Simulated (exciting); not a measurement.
# Mg K-edge absorption of MgSe, all-electron BSE, part 2 of 3

Wanted: the near-edge spectrum and the bound core excitons at the Mg K edge of MgSe.

exciting sodium; X-ray absorption, core-level Bethe-Salpeter equation, exchange and statically screened direct term, Tamm-Dancoff, all-electron LAPW+lo LDA.

So far. Step 3 (A richer basis for the empty states): Against the first ground state the total energy moves by -6 meV an atom and the gap by 0.00 eV.

**4. Screening, kernels and BSE for Mg atom 3**

The absorber has 4 Se at 2.57 Å (tetrahedral, site symmetry 3m).

Input file input.xml:

```
<input>
  <title>MgSe</title>
  <structure speciespath="." autormt="false" epslat="1.0e-5">
    <crystal>
      <basevect>7.9774168758 0.0000000000 0.0000000000</basevect>
      <basevect>-3.9887084380 6.9086456711 0.0000000000</basevect>
      <basevect>0.0000000000 0.0000000000 12.8817297652</basevect>
    </crystal>
    <species speciesfile="Se.xml" rmt="2.300">
      <atom coord="0.3333333333 0.6666666667 0.3766877600"/>
      <atom coord="0.6666666667 0.3333333333 0.8766877600"/>
    </species>
    <species speciesfile="Mg.xml" rmt="2.300">
      <atom coord="0.3333333333 0.6666666667 0.9983122400"/>
      <atom coord="0.6666666667 0.3333333333 0.4983122400"/>
    </species>
  </structure>
  <groundstate do="skip" xctype="LDA_PW" ngridk="4 4 2" rgkmax="7" gmaxvr="14" nempty="8" swidth="0.001" maxscl="100" epsengy="1e-5"/>
  <xs xstype="BSE" ngridk="4 4 2" ngridq="4 4 2" vkloff="0.097 0.273 0.493" rgkmax="7" nempty="40" gqmax="3" lmaxapwwf="5" lmaxemat="2" broad="0.01654" tevout="true">
    <energywindow intv="45.501 47.118" points="440"/>
    <screening screentype="full" nempty="67"/>
    <BSE xas="true" xasspecies="2" xasatom="1" xasedge="K" bsetype="singlet" nstlxas="1 36"/>
    <qpointset>
      <qpoint>0 0 0</qpoint>
    </qpointset>
    <plan>
      <doonly task="xsgeneigvec"/>
      <doonly task="writepmatxs"/>
      <doonly task="scrgeneigvec"/>
      <doonly task="scrwritepmat"/>
      <doonly task="screen"/>
      <doonly task="scrcoulint"/>
      <doonly task="exccoulint"/>
    </plan>
  </xs>
</input>
```

Input file input.xml for the last start (plan only):

```
  <plan>
    <doonly task="bse"/>
  </plan>
```

On the command line:

```sh
OMP_NUM_THREADS=1 mpirun -n 2 exciting
OMP_NUM_THREADS=2 exciting
```

Numbers of over 12 decimals in the logs are rounded to 6 here.

Log:

```text
| EXCITING SODIUM started for task xsgeneigvec ( 301)                          =
One-shot GS runs for BSE calculations
One-shot GS runs for k+qmt/2 grids
Info(xsgeneigvec): Generating eigenvectors for Q-point      1
Info(xsgeneigvec): Generation of eigenvectors finished
| EXCITING SODIUM started for task writepmatxs ( 320)                          =
Info(writepmatxs): Momentum matrix elements finished
| EXCITING SODIUM started for task scrgeneigvec ( 401)                         =
One-shot GS runs for BSE calculations
One-shot GS runs for k+qmt/2 grids
Info(xsgeneigvec): Generating eigenvectors for Q-point      1
Using screening GS parameters.
Info(xsgeneigvec): Generation of eigenvectors finished
| EXCITING SODIUM started for task scrwritepmat ( 420)                         =
Info(writepmatxs): Momentum matrix elements finished
Info(scrwritepmat): Momentum matrix elements for screening finished
| EXCITING SODIUM started for task screen ( 430)                               =
Info(screenlauncher): Calculating screening for unshifted q-grid.
Info(screenlauncher): Number of q points:       8
Info(screenlauncher): lowest (partially)  unoccupied state:     27
Info(screenlauncher): highest (partially) occupied state  :     26
Info(screenlauncher): number of occupied states considered:   26
Info(screenlauncher): number of unoccupied states considered:   68
Info(screenlauncher): Starting loop over q-points
Info(screenlauncher): Screening for unshifted q-grid finished
Info(screenlauncher): Screening finished
| EXCITING SODIUM started for task scrcoulint ( 440)                           =
Info(scrcoulintlauncher): Setting up screened Coulomb interaction matrix W.
Info(scrcoulintlauncher): Using momentum transfer vectors from list :   1 to  1
Info(scrcoulintlauncher): Calculating screened Coulomb interaction matrix W
Info(scrcoulintlauncher): Momentum transfer list index: iqmt=  1
Info(scrcoulintlauncher): Momentum transfer: vqmtl=   0.000   0.000   0.000
Info(scrcoulintlauncher): Calculating RR block of W
Info(scrcoulint): Inspecting occupations...
Info(setranges_modxs): Number of non-reduced k-points:       32
Info(setranges_modxs): Number of states considered:       67
Info(setranges_modxs): Number of (partially) occupied states:        2
Info(setranges_modxs): Highest (partially) occupied states:       26
Info(setranges_modxs): Number of (partially) unoccupied states:       41
Info(setranges_modxs): Lowest (partially) unoccupied states:       27
Info(scrcoulint): Selecting transitions...
Info(select_transitions): Inspecting transitions in the  band interval:
  lowest occupied state:   1
  highest occupied state:   2
  lowest unoccupied state:  27
  highest unoccupied state:  62
  Opening gap with a scissor of:      0.000/H      0.000/eV
Info(select_transitions): Number of participating transitions:    2304
Info(scrcoulint): Size of file SCCLI will be about     0.040787 GB
Info(scrcoulint): Using q-grid
Info(scrcoulint): Number of reduced q-points:      8
Info(scrcoulint): Number of non-reduced q-points:     32
Info(scrcoulint): Calculating W(G1,G2,qr) fourier coefficients
Info(scrcoulint): Calculating W matrix elements
Info(scrcoulintlauncher): Screened coulomb interaction finished for iqmt=   1
| EXCITING SODIUM started for task exccoulint ( 441)                           =
Info(exccoulintlauncher): Setting up exchange interaction matrix V.
Info(exccoulintlauncher): Using momentum transfer vectors from list :   1 to  1
Info(exccoulintlauncher):Calculating exchange interaction matrix V
Info(exccoulintlauncher): Momentum transfer list index: iqmt=  1
Info(exccoulintlauncher): Momentum transfer: vqmtl=   0.000   0.000   0.000
Info(exccoulintlauncher): Calculating RR block of V
Info(exccoulint): Inspecting occupations...
Info(setranges_modxs): Number of non-reduced k-points:       32
Info(setranges_modxs): Number of states considered:       67
Info(setranges_modxs): Number of (partially) occupied states:        2
Info(setranges_modxs): Highest (partially) occupied states:       26
Info(setranges_modxs): Number of (partially) unoccupied states:       41
Info(setranges_modxs): Lowest (partially) unoccupied states:       27
Info(exccoulint): Selecting transitions...
Info(select_transitions): Inspecting transitions in the  band interval:
  lowest occupied state:   1
  highest occupied state:   2
  lowest unoccupied state:  27
  highest unoccupied state:  62
  Opening gap with a scissor of:      0.000/H      0.000/eV
Info(select_transitions): Number of participating transitions:    2304
Info(exccoulint): Size of file EXCLI will be about     0.040787 GB
Info(exccoulint): Generating plane wave matrix elements for momentum transfer iqmt=   1
  Timing (in seconds)	   :     771.359
Info(exccoulint): Generating V matrix elements
Info(exccoulint): Zeroing Coulomb potential at G+qmt index:  1
Info(exccoulintlauncher): Exchange interaction finished for iqmt=   1
| EXCITING SODIUM started for task bse ( 445)                                  =
Info(bselauncher): Init time:    0.686021
Info(bselauncher): Setting up and diagonalizing BSE Hamiltonian.
Info(bselauncher): Using momentum transfer vectors from list :   1 to  1
Info(bselauncher): Distributing qmt-points over   1 processes.
Info(bselauncher): BSE type: singlet
Info(bselauncher): Momentum transfer list index: iqmt=  1
Info(bselauncher): Momentum transfer: vqmtl=   0.000   0.000   0.000
Info(bse): Inspecting occupations...
Info(setranges_modxs): Number of non-reduced k-points:       32
Info(setranges_modxs): Number of states considered:       67
Info(setranges_modxs): Number of (partially) occupied states:        2
Info(setranges_modxs): Highest (partially) occupied states:       26
Info(setranges_modxs): Number of (partially) unoccupied states:       41
Info(setranges_modxs): Lowest (partially) unoccupied states:       27
Info(select_transitions): Inspecting transitions in the  band interval:
  lowest occupied state:   1
  highest occupied state:   2
  lowest unoccupied state:  27
  highest unoccupied state:  62
  Opening gap with a scissor of:      0.000/H      0.000/eV
Info(select_transitions): Number of participating transitions:    2304
Info(bse): Selecting transitions...
Info(bse):bsegap (eV):  1251.187199
Info(bse): Assembling BSE matrix
  RR/RA blocks of global BSE-Hamiltonian:
  Size of the Hamiltonian:    2304
  Number of k-points:      32
  Distributing matrix to   1 processes
  Local matrix shape   2304 x  2304
Info(bse): max local RAM needed for BSE matrices ~     0.079102 GB
Info(setup_bse_block): Setting up RR part of hamiltonian
Info(setup_bse_block): Singlet spin state
Info(bse): Diagonalizing RR Hamiltonian (TDA)
Info(bse): Invoking Lapack routine ZHEEVR
      2304 eigen solutions found in the interval:
         i1=       1 i2=    2304
Info(bse): Writing excition energies and oscillator strengths to text file.
Info(makespectrum_dist): Making spectrum using formula for coupling with time reversed AR basis.
Info(makespectrum_dist): Using formalism for vanishing momentum transfer.
Info(writederived): Writing quantities derived from the macroscopic dielectric function.
Info(bselauncher): Spectrum finished for iqmt=  1
Info(bselauncher): All done for BSE type singlet
```

It took 22 min on 2 MPI ranks of Arm Neoverse V1, shared host.

Wall time by task: xsgeneigvec 6.3 s, writepmatxs 8.4 s, scrgeneigvec 5.6 s, scrwritepmat 3.8 s, screen 3.2 min, scrcoulint 4.9 min, exccoulint 13 min, bse 13 s.

The Mg K spectrum of Mg atom 3 (energy from the Kohn–Sham onset, core level to the lowest empty state found on the meshes used, 1250.15 eV; the ground-state mesh sets it, and the shifted mesh has its lowest transition 1.04 eV above it; Im ε scaled to the maximum of the singlet run; cut below the end of the band set):

| E (eV) | isotropic | ε ⊥ c | ε ∥ c |
| --- | --- | --- | --- |
| -3.0 | 0.03 | 0.03 | 0.03 |
| -2.0 | 0.05 | 0.05 | 0.05 |
| -1.0 | 0.10 | 0.10 | 0.10 |
| 0.0 | 0.40 | 0.40 | 0.39 |
| 1.0 | 0.77 | 0.74 | 0.83 |
| 2.0 | 0.64 | 0.61 | 0.71 |
| 3.0 | 0.65 | 0.70 | 0.54 |
| 4.0 | 0.45 | 0.49 | 0.37 |
| 5.0 | 0.38 | 0.37 | 0.41 |
| 6.0 | 0.40 | 0.40 | 0.40 |
| 7.0 | 0.32 | 0.29 | 0.38 |
| 8.0 | 0.31 | 0.29 | 0.36 |
| 9.0 | 0.34 | 0.35 | 0.32 |
| 10.0 | 0.37 | 0.39 | 0.33 |
| 11.0 | 0.29 | 0.31 | 0.24 |
| 12.0 | 0.20 | 0.20 | 0.19 |
| 13.0 | 0.23 | 0.24 | 0.21 |
| 14.0 | 0.23 | 0.22 | 0.26 |
| 15.0 | 0.25 | 0.24 | 0.28 |
| 16.0 | 0.26 | 0.25 | 0.27 |
| 17.0 | 0.21 | 0.21 | 0.20 |
| 18.0 | 0.19 | 0.20 | 0.16 |

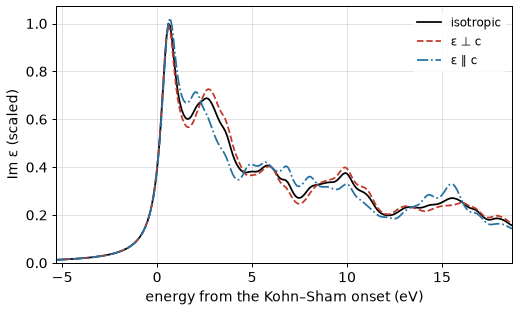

The Mg K edge of Mg atom 3.

Maxima (height): 0.6 eV (1.00), 2.6 eV (0.69), 5.8 eV (0.41), 9.9 eV (0.38) and 15.5 eV (0.27).

The Hamiltonian has 2304 rows. The lowest groups of eigenvalues and the brightest ones, on the scale above (the program counts from the shifted mesh's onset, 1.04 eV higher). Core spinors bring spin-forbidden partners, so dark means forbidden by spin or by symmetry, and the shifted mesh splits states that symmetry would keep together:

| energy (eV) | states within 10 meV | relative strength |
| --- | --- | --- |
| -0.570 | 2 | 0.0033 |
| 0.481 | 2 | 0.72 |
| 0.556 | 2 | 0.58 |
| 0.599 | 2 | 0.30 |
| 0.616 | 2 | 1.00 |
| 0.699 | 2 | 0.70 |
| 2.063 | 2 | 0.31 |
| 3.626 | 2 | 0.20 |

**5. Independent particles**

input.xml: that of step 4 with these lines changed.

```diff
@@ -21,3 +21,3 @@
     <screening screentype="full" nempty="67"/>
-    <BSE xas="true" xasspecies="2" xasatom="1" xasedge="K" bsetype="singlet" nstlxas="1 36"/>
+    <BSE xas="true" xasspecies="2" xasatom="1" xasedge="K" bsetype="IP" nstlxas="1 36"/>
     <qpointset>
@@ -26,9 +26,3 @@
     <plan>
-      <doonly task="xsgeneigvec"/>
-      <doonly task="writepmatxs"/>
-      <doonly task="scrgeneigvec"/>
-      <doonly task="scrwritepmat"/>
-      <doonly task="screen"/>
-      <doonly task="scrcoulint"/>
-      <doonly task="exccoulint"/>
+      <doonly task="bse"/>
     </plan>
```

On the command line:

```sh
OMP_NUM_THREADS=2 exciting
```

Log:

```text
| EXCITING SODIUM started for task bse ( 445)                                  =
Info(bselauncher): Init time:    0.684711
Info(bselauncher): Setting up and diagonalizing BSE Hamiltonian.
Info(bselauncher): Using momentum transfer vectors from list :   1 to  1
Info(bselauncher): Distributing qmt-points over   1 processes.
Info(bselauncher): BSE type: IP
Info(bselauncher): Momentum transfer list index: iqmt=  1
Info(bselauncher): Momentum transfer: vqmtl=   0.000   0.000   0.000
Info(bse): Inspecting occupations...
Info(setranges_modxs): Number of non-reduced k-points:       32
[...]
highest unoccupied state:  62
  Opening gap with a scissor of:      0.000/H      0.000/eV
Info(select_transitions): Number of participating transitions:    2304
Info(bse): Selecting transitions...
Info(bse):bsegap (eV):  1251.187199
Info(bse): IP requested, nothing much to do
Info(bse): Writing excition energies and oscillator strengths to text file.
Info(makespectrum_dist): Making spectrum using formula for coupling with time reversed AR basis.
Info(makespectrum_dist): Using formalism for vanishing momentum transfer.
Info(writederived): Writing quantities derived from the macroscopic dielectric function.
Info(bselauncher): Spectrum finished for iqmt=  1
Info(bselauncher): All done for BSE type IP
```

Elapsed: 1.5 s, on 2 threads.

Maxima (height): 4.7 eV (0.45), 7.5 eV (0.45), 11.9 eV (0.46), 16.7 eV (0.43) and 17.4 eV (0.43); 1 lower ones aren't listed. Against the singlet run the r.m.s. difference is 68 %. Moving the earlier curve by +3.9 eV leaves 40 %. The highest maximum lies at 11.9 eV (0.46), against 0.6 eV (1.00).

**6. Exchange alone**

input.xml: that of step 5 with these lines changed.

```diff
@@ -21,3 +21,3 @@
     <screening screentype="full" nempty="67"/>
-    <BSE xas="true" xasspecies="2" xasatom="1" xasedge="K" bsetype="IP" nstlxas="1 36"/>
+    <BSE xas="true" xasspecies="2" xasatom="1" xasedge="K" bsetype="RPA" nstlxas="1 36"/>
     <qpointset>
```

On the command line:

```sh
OMP_NUM_THREADS=2 exciting
```

Log:

```text
| EXCITING SODIUM started for task bse ( 445)                                  =
Info(bselauncher): Init time:    0.684761
Info(bselauncher): Setting up and diagonalizing BSE Hamiltonian.
Info(bselauncher): Using momentum transfer vectors from list :   1 to  1
Info(bselauncher): Distributing qmt-points over   1 processes.
Info(bselauncher): BSE type: RPA
Info(bselauncher): Momentum transfer list index: iqmt=  1
Info(bselauncher): Momentum transfer: vqmtl=   0.000   0.000   0.000
Info(bse): Inspecting occupations...
Info(setranges_modxs): Number of non-reduced k-points:       32
[...]
Info(setup_bse_block): Setting up RR part of hamiltonian
Info(setup_bse_block): Using RPA approximation
Info(bse): Diagonalizing RR Hamiltonian (TDA)
Info(bse): Invoking Lapack routine ZHEEVR
      2304 eigen solutions found in the interval:
         i1=       1 i2=    2304
Info(bse): Writing excition energies and oscillator strengths to text file.
Info(makespectrum_dist): Making spectrum using formula for coupling with time reversed AR basis.
Info(makespectrum_dist): Using formalism for vanishing momentum transfer.
Info(writederived): Writing quantities derived from the macroscopic dielectric function.
Info(bselauncher): Spectrum finished for iqmt=  1
Info(bselauncher): All done for BSE type RPA
```

The job ended after 14 s (2 threads).

Maxima (height): 4.8 eV (0.45), 7.5 eV (0.45), 11.9 eV (0.46), 16.7 eV (0.43) and 17.4 eV (0.43); 1 lower ones aren't listed. The spectrum is that of the independent-particle run within 1 %.

**7. Local-field cutoff**

Changed against the first singlet run: cutoff of the screened term (bohr⁻¹) from 3 to 4.

input.xml: that of step 6 with these lines changed.

```diff
@@ -18,6 +18,6 @@
   <groundstate do="skip" xctype="LDA_PW" ngridk="4 4 2" rgkmax="7" gmaxvr="14" nempty="8" swidth="0.001" maxscl="100" epsengy="1e-5"/>
-  <xs xstype="BSE" ngridk="4 4 2" ngridq="4 4 2" vkloff="0.097 0.273 0.493" rgkmax="7" nempty="40" gqmax="3" lmaxapwwf="5" lmaxemat="2" broad="0.01654" tevout="true">
+  <xs xstype="BSE" ngridk="4 4 2" ngridq="4 4 2" vkloff="0.097 0.273 0.493" rgkmax="7" nempty="40" gqmax="4" lmaxapwwf="5" lmaxemat="2" broad="0.01654" tevout="true">
     <energywindow intv="45.501 47.118" points="440"/>
     <screening screentype="full" nempty="67"/>
-    <BSE xas="true" xasspecies="2" xasatom="1" xasedge="K" bsetype="RPA" nstlxas="1 36"/>
+    <BSE xas="true" xasspecies="2" xasatom="1" xasedge="K" bsetype="singlet" nstlxas="1 36"/>
     <qpointset>
@@ -26,3 +26,5 @@
     <plan>
-      <doonly task="bse"/>
+      <doonly task="xsgeneigvec"/>
+      <doonly task="screen"/>
+      <doonly task="scrcoulint"/>
     </plan>
```

Input file input.xml for the exchange start (cutoff and plan only):

```
  gqmax="3"
  <plan>
    <doonly task="exccoulint"/>
  </plan>
```

On the command line:

```sh
OMP_NUM_THREADS=1 mpirun -n 2 exciting
OMP_NUM_THREADS=1 mpirun -n 2 exciting
```

Log:

```text
| EXCITING SODIUM started for task xsgeneigvec ( 301)                          =
One-shot GS runs for BSE calculations
One-shot GS runs for k+qmt/2 grids
Info(xsgeneigvec): Generating eigenvectors for Q-point      1
Info(xsgeneigvec): Generation of eigenvectors finished
| EXCITING SODIUM started for task screen ( 430)                               =
Info(screenlauncher): Calculating screening for unshifted q-grid.
Info(screenlauncher): Number of q points:       8
Info(screenlauncher): lowest (partially)  unoccupied state:     27
Info(screenlauncher): highest (partially) occupied state  :     26
Info(screenlauncher): number of occupied states considered:   26
Info(screenlauncher): number of unoccupied states considered:   68
Info(screenlauncher): Starting loop over q-points
Info(screenlauncher): Screening for unshifted q-grid finished
Info(screenlauncher): Screening finished
| EXCITING SODIUM started for task scrcoulint ( 440)                           =
Info(scrcoulintlauncher): Setting up screened Coulomb interaction matrix W.
Info(scrcoulintlauncher): Using momentum transfer vectors from list :   1 to  1
Info(scrcoulintlauncher): Calculating screened Coulomb interaction matrix W
Info(scrcoulintlauncher): Momentum transfer list index: iqmt=  1
Info(scrcoulintlauncher): Momentum transfer: vqmtl=   0.000   0.000   0.000
Info(scrcoulintlauncher): Calculating RR block of W
Info(scrcoulint): Inspecting occupations...
Info(setranges_modxs): Number of non-reduced k-points:       32
Info(setranges_modxs): Number of states considered:       67
Info(setranges_modxs): Number of (partially) occupied states:        2
Info(setranges_modxs): Highest (partially) occupied states:       26
Info(setranges_modxs): Number of (partially) unoccupied states:       41
Info(setranges_modxs): Lowest (partially) unoccupied states:       27
Info(scrcoulint): Selecting transitions...
Info(select_transitions): Inspecting transitions in the  band interval:
  lowest occupied state:   1
  highest occupied state:   2
  lowest unoccupied state:  27
  highest unoccupied state:  62
  Opening gap with a scissor of:      0.000/H      0.000/eV
Info(select_transitions): Number of participating transitions:    2304
Info(scrcoulint): Size of file SCCLI will be about     0.040787 GB
Info(scrcoulint): Using q-grid
Info(scrcoulint): Number of reduced q-points:      8
Info(scrcoulint): Number of non-reduced q-points:     32
Info(scrcoulint): Calculating W(G1,G2,qr) fourier coefficients
Info(scrcoulint): Calculating W matrix elements
Info(scrcoulintlauncher): Screened coulomb interaction finished for iqmt=   1
| EXCITING SODIUM started for task exccoulint ( 441)                           =
Info(exccoulintlauncher): Setting up exchange interaction matrix V.
Info(exccoulintlauncher): Using momentum transfer vectors from list :   1 to  1
Info(exccoulintlauncher):Calculating exchange interaction matrix V
Info(exccoulintlauncher): Momentum transfer list index: iqmt=  1
Info(exccoulintlauncher): Momentum transfer: vqmtl=   0.000   0.000   0.000
Info(exccoulintlauncher): Calculating RR block of V
Info(exccoulint): Inspecting occupations...
Info(setranges_modxs): Number of non-reduced k-points:       32
Info(setranges_modxs): Number of states considered:       67
Info(setranges_modxs): Number of (partially) occupied states:        2
Info(setranges_modxs): Highest (partially) occupied states:       26
Info(setranges_modxs): Number of (partially) unoccupied states:       41
Info(setranges_modxs): Lowest (partially) unoccupied states:       27
Info(exccoulint): Selecting transitions...
Info(select_transitions): Inspecting transitions in the  band interval:
  lowest occupied state:   1
  highest occupied state:   2
  lowest unoccupied state:  27
  highest unoccupied state:  62
  Opening gap with a scissor of:      0.000/H      0.000/eV
Info(select_transitions): Number of participating transitions:    2304
Info(exccoulint): Size of file EXCLI will be about     0.040787 GB
```

Wall time 27 min (2 MPI ranks).

The run was cut off at its time limit.

(Part 2 of 3 ends here.)

[Banner, clock and machine lines of the logs are left out without a mark of their own.]

[Logs are printed without paths, hosts, clocks, repeated set-up lines and the standing remarks that a program may print on its own settings, such as how far it seeks lower states.]

[Hosts, paths, dates, database ids (printed as entryN), source tags and the programs' standing remarks are cut or masked in the printed files.]
